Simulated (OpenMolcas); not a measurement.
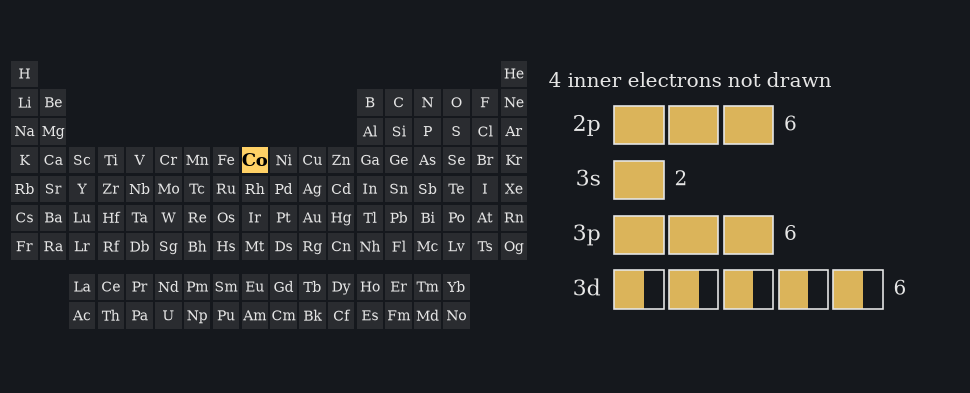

Figure 1. Left, the place of cobalt in the periodic table; right, the outer shells of the leading configuration of the lowest level: a box for each of the 2l + 1 orbitals, shaded by the share of the shell that is filled, with the electron count at the right.

Run report: Co³⁺, multiconfigurational calculation (part 1 of 2)

System: Co³⁺, among 4 point charges of −1 e at 2.12 Å, square (D4h), whose field is part of the energies.
Method: state-averaged CASSCF, active space 6 electrons in the shell 3d, basis ANO-RCC-VDZP, DKH2 scalar Hamiltonian, spin-orbit coupling by RASSI with atomic mean-field integrals (OpenMolcas).

## The input
```
&GATEWAY
Coord
1

Co 0.0 0.0 0.0
Basis=ANO-RCC-VDZP
Group=XYZ
NoMove
AngMom=0.0 0.0 0.0
AMFI
XField
2 Angstrom 0
2.120000 0.000000 0.000000 -1.000000
0.000000 2.120000 0.000000 -1.000000
&SEWARD
&RASSCF
FileOrb=start.orb
Symmetry=1
Spin=5
nActEl=6 0 0
Inactive=3 6
Ras2=5 0
CIRoot=5 5 1
SDav=5
CIMx=300
Iter=120 100
PrWF=0.3
OrbListing=Nothing
MaxOrb=0
>>> COPY $Project.JobIph JOB001
&RASSCF
FileOrb=start.orb
Symmetry=1
Spin=3
nActEl=6 0 0
Inactive=3 6
Ras2=5 0
CIRoot=45 45 1
SDav=45
CIMx=300
Iter=120 100
PrWF=0.3
OrbListing=Nothing
MaxOrb=0
>>> COPY $Project.JobIph JOB002
&RASSCF
FileOrb=start.orb
Symmetry=1
Spin=1
nActEl=6 0 0
Inactive=3 6
Ras2=5 0
CIRoot=50 50 1
SDav=50
CIMx=300
Iter=120 100
PrWF=0.3
OrbListing=Nothing
MaxOrb=0
>>> COPY $Project.JobIph JOB003
&RASSI
NrOfJobIphs=3 5 45 50
1 2 3 4 5
1 2 3 4 5 6 7 8 9 10 11 12 13 14 15 16 17 18 19 20 21 22 23 24 25 26 27
28 29 30 31 32 33 34 35 36 37 38 39 40 41 42 43 44 45
1 2 3 4 5 6 7 8 9 10 11 12 13 14 15 16 17 18 19 20 21 22 23 24 25 26 27
28 29 30 31 32 33 34 35 36 37 38 39 40 41 42 43 44 45 46 47 48 49 50
IphNames
JOB001
JOB002
JOB003
EJob
SpinOrbit
DIPRint=1.0
SOCoupling=1000.0
Subsets=2
Property=9
'ANGMOM' 1 'ANGMOM' 2 'ANGMOM' 3 'MLTPL  1' 1 'MLTPL  1' 2 'MLTPL  1' 3
'AMFI' 1 'AMFI' 2 'AMFI' 3
SOProperty=3
'ANGMOM' 1 'ANGMOM' 2 'ANGMOM' 3
```

The file start.orb holds starting orbitals from an earlier step. A driver script formed the levels outside the program, from RASSI's spin-orbit matrix and the active-space energies, averaged over the components of each term or state.

Hardware: 1 thread of Arm Neoverse V2, 24 GiB of memory available, shared host.

Command:
```bash
OMP_NUM_THREADS=1 MOLCAS_MEM=1689 MOLCAS_PROJECT=a pymolcas a.inp > a.log  # once for each step of the input, in one work folder
```

## Output (extracts)
```
--- SEWARD ---
Basis set label: CO.ANO-RCC...5S4P2D1F.

      Electronic valence basis set:
      ------------------
      Associated Effective Charge  27.000000 au
      Associated Actual Charge     27.000000 au
      Nuclear Model: Point charge

      Shell  nPrim  nBasis  Cartesian Spherical Contaminant
         s      21       5        X
         p      15       4        X
         d      10       2                 X
         f       6       1                 X
                  Relativistic Douglas-Kroll-Hess integrals:
                    - DKH order of Hamiltonian: 2
                    - DKH order of Properties : 0
                  Atomic mean-field integrals
--- RASSCF ---
Wave function specifications:
      -----------------------------

      Number of closed shell electrons          18
      Number of electrons in active shells       6
      Max number of holes in RAS1 space          0
      Max nr of electrons in RAS3 space          0
      Number of inactive orbitals                9
      Number of active orbitals                  5
      Number of secondary orbitals              20
      Spin quantum number                      2.0
      State symmetry                             1
Orbital specifications:
      -----------------------

      Symmetry species                           1   2
                                                ag  au
      Frozen orbitals                            0   0
      Inactive orbitals                          3   6
      Active orbitals                            5   0
      RAS1 orbitals                              0   0
      RAS2 orbitals                              5   0
      RAS3 orbitals                              0   0
      Secondary orbitals                         7  13
      Deleted orbitals                           0   0
      Number of basis functions                 15  19
      Number of CSFs                             5
      Number of root(s) required                 5
      Iter CI   SX   CI       RASSCF       Energy    max ROT     max BLB   max BLB  Level Ln srch  Step   QN
          iter iter root      energy       change     param      element    value   shift minimum  type update
 Nr of preliminary CI iterations:   1
      Total energies have been shifted. Add                -1000.00 au
        1   1    6    0  -392.50158391    0.00E+00   1.75E-01*   8  15 1  5.11E-01*  0.00   0.00    SX    NO
        2   1    7    0  -392.78535485   -2.84E-01* -7.33E-02    6  12 2  3.55E-01*  0.00   0.00    SX    NO
        3   1    6    0  -392.81662103   -3.13E-02*  5.54E-02    5  11 2 -1.64E-01*  0.00   0.00    SX    NO
        4   1    6    0  -392.83072420   -1.41E-02* -3.72E-02    6  12 2  1.22E-01*  0.00   0.00    SX    NO
        5   1    6    0  -392.83594170   -5.22E-03* -1.45E-02    5  11 2 -8.32E-02*  0.00   0.58    LS   YES
        6   1    5    0  -392.84162213   -5.68E-03* -1.43E-03    6  13 1  4.34E-03*  0.00   1.07    QN   YES
        7   1    4    0  -392.84165273   -3.06E-05* -8.35E-05    6  12 2  5.25E-04*  0.00   1.00    QN   YES
        8   1    4    0  -392.84165284   -1.15E-07*  3.12E-05    6  12 2  6.64E-05   0.00   1.08    QN   YES
        9   1    3    0  -392.84165285   -2.58E-09   8.65E-06    6  10 1 -1.17E-05   0.00   0.83    QN   YES
      Convergence after  9 iterations
       10   1    3    0  -392.84165285   -1.39E-10   8.65E-06    6  12 2 -3.32E-07   0.00   0.83    QN   YES
      Natural orbitals and occupation numbers for root  1
      sym 1:   1.000000   1.000000   2.000000   1.000000   1.000000
      Natural orbitals and occupation numbers for root  2
      sym 1:   1.000000   2.000000   1.000000   1.000000   1.000000
      Natural orbitals and occupation numbers for root  3
      sym 1:   1.000000   1.000000   1.000000   2.000000   1.000000
::    RASSCF root number  1 Total energy:  -1392.85191023
::    RASSCF root number  2 Total energy:  -1392.84815511
::    RASSCF root number  3 Total energy:  -1392.84815511
::    RASSCF root number  4 Total energy:  -1392.83319846
::    RASSCF root number  5 Total energy:  -1392.82684531
--- RASSCF ---
Wave function specifications:
      -----------------------------

      Number of closed shell electrons          18
      Number of electrons in active shells       6
      Max number of holes in RAS1 space          0
      Max nr of electrons in RAS3 space          0
      Number of inactive orbitals                9
      Number of active orbitals                  5
      Number of secondary orbitals              20
      Spin quantum number                      1.0
      State symmetry                             1
Orbital specifications:
      -----------------------

      Symmetry species                           1   2
                                                ag  au
      Frozen orbitals                            0   0
      Inactive orbitals                          3   6
      Active orbitals                            5   0
      RAS1 orbitals                              0   0
      RAS2 orbitals                              5   0
      RAS3 orbitals                              0   0
      Secondary orbitals                         7  13
      Deleted orbitals                           0   0
      Number of basis functions                 15  19
      Number of CSFs                            45
      Number of root(s) required                45
      Iter CI   SX   CI       RASSCF       Energy    max ROT     max BLB   max BLB  Level Ln srch  Step   QN
          iter iter root      energy       change     param      element    value   shift minimum  type update
 Nr of preliminary CI iterations:   1
      Total energies have been shifted. Add                -1000.00 au
        1   1    5    0  -392.66242703    0.00E+00   9.99E-03    8  15 1 -2.18E-02*  0.00   0.00    SX    NO
        2   1    6    0  -392.66296539   -5.38E-04* -4.91E-03    6  10 2 -2.09E-02*  0.00   0.00    SX    NO
        3   1    6    0  -392.66309346   -1.28E-04* -3.83E-03    5  11 2  1.23E-02*  0.00   0.00    SX    NO
        4   1    5    0  -392.66315559   -6.21E-05* -2.72E-03    5  11 2 -9.25E-03*  0.00   0.00    SX    NO
        5   1    5    0  -392.66318830   -3.27E-05* -1.13E-03    6  10 2  6.62E-03*  0.00   0.58    LS   YES
        6   1    4    0  -392.66322339   -3.51E-05*  8.89E-06    8  15 1 -2.97E-05   0.00   1.01    QN   YES
        7   1    2    0  -392.66322339   -1.46E-09  -3.92E-07    4  12 2 -3.14E-06   0.00   1.03    QN   YES
      Convergence after  7 iterations
        8   1    2    0  -392.66322339   -8.19E-12  -3.92E-07    5  11 2 -3.97E-07   0.00   1.03    QN   YES
      Natural orbitals and occupation numbers for root  1
      sym 1:   1.275492   1.596411   1.385761   1.028446   0.713890
      Natural orbitals and occupation numbers for root  2
      sym 1:   1.275492   1.385761   1.596411   1.028446   0.713890
      Natural orbitals and occupation numbers for root  3
      sym 1:   1.004993   1.814338   1.535206   1.004993   0.640470
::    RASSCF root number  1 Total energy:  -1392.73155426
::    RASSCF root number  2 Total energy:  -1392.73155426
::    RASSCF root number  3 Total energy:  -1392.73051701
::    RASSCF root number  4 Total energy:  -1392.72927897
::    RASSCF root number  5 Total energy:  -1392.72876755
::    RASSCF root number  6 Total energy:  -1392.72876755
::    RASSCF root number  7 Total energy:  -1392.72799643
::    RASSCF root number  8 Total energy:  -1392.72545134
::    RASSCF root number  9 Total energy:  -1392.72506750
::    RASSCF root number 10 Total energy:  -1392.72506750
::    RASSCF root number 11 Total energy:  -1392.72488257
::    RASSCF root number 12 Total energy:  -1392.71581961
::    RASSCF root number 13 Total energy:  -1392.71581961
::    RASSCF root number 14 Total energy:  -1392.71419330
::    RASSCF root number 15 Total energy:  -1392.71240805
::    RASSCF root number 16 Total energy:  -1392.71004181
::    RASSCF root number 17 Total energy:  -1392.70797550
::    RASSCF root number 18 Total energy:  -1392.70797550
::    RASSCF root number 19 Total energy:  -1392.70638795
::    RASSCF root number 20 Total energy:  -1392.70638795
::    RASSCF root number 21 Total energy:  -1392.70571966
::    RASSCF root number 22 Total energy:  -1392.69774939
::    RASSCF root number 23 Total energy:  -1392.69598875
::    RASSCF root number 24 Total energy:  -1392.69598875
::    RASSCF root number 25 Total energy:  -1392.69509571
::    RASSCF root number 26 Total energy:  -1392.69129704
::    RASSCF root number 27 Total energy:  -1392.69119721
::    RASSCF root number 28 Total energy:  -1392.69119721
::    RASSCF root number 29 Total energy:  -1392.68967024
::    RASSCF root number 30 Total energy:  -1392.68939376
--- RASSCF ---
Wave function specifications:
      -----------------------------

      Number of closed shell electrons          18
      Number of electrons in active shells       6
      Max number of holes in RAS1 space          0
      Max nr of electrons in RAS3 space          0
      Number of inactive orbitals                9
      Number of active orbitals                  5
      Number of secondary orbitals              20
      Spin quantum number                      0.0
      State symmetry                             1
Orbital specifications:
      -----------------------

      Symmetry species                           1   2
                                                ag  au
      Frozen orbitals                            0   0
      Inactive orbitals                          3   6
      Active orbitals                            5   0
      RAS1 orbitals                              0   0
      RAS2 orbitals                              5   0
      RAS3 orbitals                              0   0
      Secondary orbitals                         7  13
      Deleted orbitals                           0   0
      Number of basis functions                 15  19
      Number of CSFs                            50
      Number of root(s) required                50
      Iter CI   SX   CI       RASSCF       Energy    max ROT     max BLB   max BLB  Level Ln srch  Step   QN
          iter iter root      energy       change     param      element    value   shift minimum  type update
 Nr of preliminary CI iterations:   1
      Total energies have been shifted. Add                -1000.00 au
        1   1    5    0  -392.57440634    0.00E+00  -3.95E-03    8  15 1 -8.69E-03*  0.00   0.00    SX    NO
        2   1    5    0  -392.57454024   -1.34E-04* -1.97E-03    4  12 2 -1.05E-02*  0.00   0.00    SX    NO
        3   1    5    0  -392.57457193   -3.17E-05* -1.53E-03    4  12 2  6.17E-03*  0.00   0.00    SX    NO
        4   1    5    0  -392.57458756   -1.56E-05* -1.09E-03    4  12 2 -4.65E-03*  0.00   0.00    SX    NO
        5   1    5    0  -392.57459578   -8.22E-06* -4.57E-04    4  12 2  3.34E-03*  0.00   0.58    LS   YES
        6   1    3    0  -392.57460474   -8.96E-06*  2.52E-06    8  15 1 -7.62E-06   0.00   1.00    QN   YES
        7   1    2    0  -392.57460474   -2.05E-10   2.19E-07    4  12 2 -1.97E-06   0.00   1.10    QN   YES
      Convergence after  7 iterations
        8   1    2    0  -392.57460474   -2.73E-12   2.19E-07    5  11 2 -8.44E-08   0.00   1.10    QN   YES
      Natural orbitals and occupation numbers for root  1
      sym 1:   1.000721   0.835988   1.993382   1.000721   1.169188
      Natural orbitals and occupation numbers for root  2
      sym 1:   1.000105   0.864657   1.994677   1.000105   1.140455
      Natural orbitals and occupation numbers for root  3
      sym 1:   0.718766   1.591702   1.404230   0.990658   1.294644
::    RASSCF root number  1 Total energy:  -1392.67787434
::    RASSCF root number  2 Total energy:  -1392.67782467
::    RASSCF root number  3 Total energy:  -1392.67443004
::    RASSCF root number  4 Total energy:  -1392.67443004
::    RASSCF root number  5 Total energy:  -1392.67203451
::    RASSCF root number  6 Total energy:  -1392.67022236
::    RASSCF root number  7 Total energy:  -1392.66818783
::    RASSCF root number  8 Total energy:  -1392.66818783
::    RASSCF root number  9 Total energy:  -1392.66643615
::    RASSCF root number 10 Total energy:  -1392.66634615
::    RASSCF root number 11 Total energy:  -1392.66611152
::    RASSCF root number 12 Total energy:  -1392.66599747
::    RASSCF root number 13 Total energy:  -1392.66599747
::    RASSCF root number 14 Total energy:  -1392.65709232
::    RASSCF root number 15 Total energy:  -1392.65703130
::    RASSCF root number 16 Total energy:  -1392.65703130
::    RASSCF root number 17 Total energy:  -1392.65644151
::    RASSCF root number 18 Total energy:  -1392.65642399
::    RASSCF root number 19 Total energy:  -1392.65504995
::    RASSCF root number 20 Total energy:  -1392.65504995
::    RASSCF root number 21 Total energy:  -1392.65372679
::    RASSCF root number 22 Total energy:  -1392.65350166
::    RASSCF root number 23 Total energy:  -1392.63159928
::    RASSCF root number 24 Total energy:  -1392.62432183
::    RASSCF root number 25 Total energy:  -1392.61837874
::    RASSCF root number 26 Total energy:  -1392.61038669
::    RASSCF root number 27 Total energy:  -1392.61038669
::    RASSCF root number 28 Total energy:  -1392.60045570
::    RASSCF root number 29 Total energy:  -1392.59102726
::    RASSCF root number 30 Total energy:  -1392.59102726
```

(Continued in part 2.) Outcome of the run: converged.

Cost: the OpenMolcas run behind this took 20 s of wall time on one thread of Arm Neoverse V2. The machine was shared with other jobs.
